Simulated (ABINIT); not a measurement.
```
Ca O
1.0
     4.80711    0.00000    0.00000
     0.00000    4.80711    0.00000
     0.00000    0.00000    4.80711
Ca O
4 4
Direct
  0.00000 0.00000 0.00000
  0.50000 0.50000 0.00000
  0.50000 0.00000 0.50000
  0.00000 0.50000 0.50000
  0.50000 0.00000 0.00000
  0.00000 0.50000 0.00000
  0.00000 0.00000 0.50000
  0.50000 0.50000 0.50000
```

Space group Fm-3m; a structure from a database of computed crystals, not necessarily the ambient phase.

Computed with ABINIT Kohn-Sham DFT of a periodic cell, r2SCAN, JTH PAW PBE v2.0 in ABINIT.

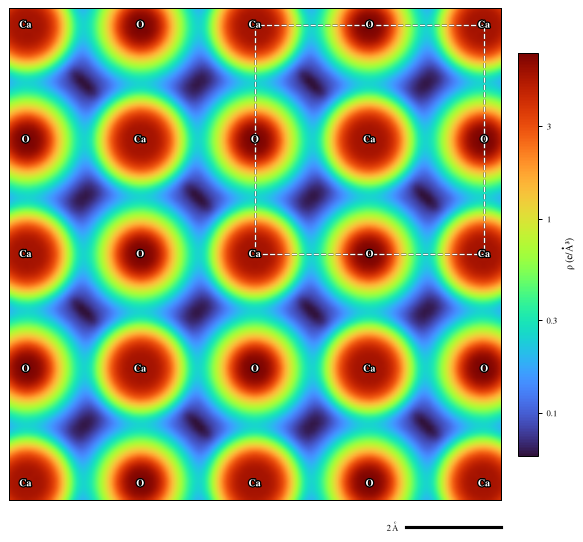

CaO. Valence electron density on the (100) plane of the conventional cell.

In a PAW calculation such maps are meaningful between the atoms, not at the nuclei.

Question: Interpret the plot.

Answer:
- Atoms in the plane: Ca and O.
- Ca–O (2.40 Å): ρ is about 0.25 e/Å³ halfway.
- Between the atoms the lowest density in this plane is 0.06 e/Å³.

Timing: the r2SCAN single point behind this (2 atoms in its input) took 46 s on one thread of Arm Neoverse V2. The command was `abinit run.abi > log 2>&1`. The host was shared with other jobs, which can slow a run.
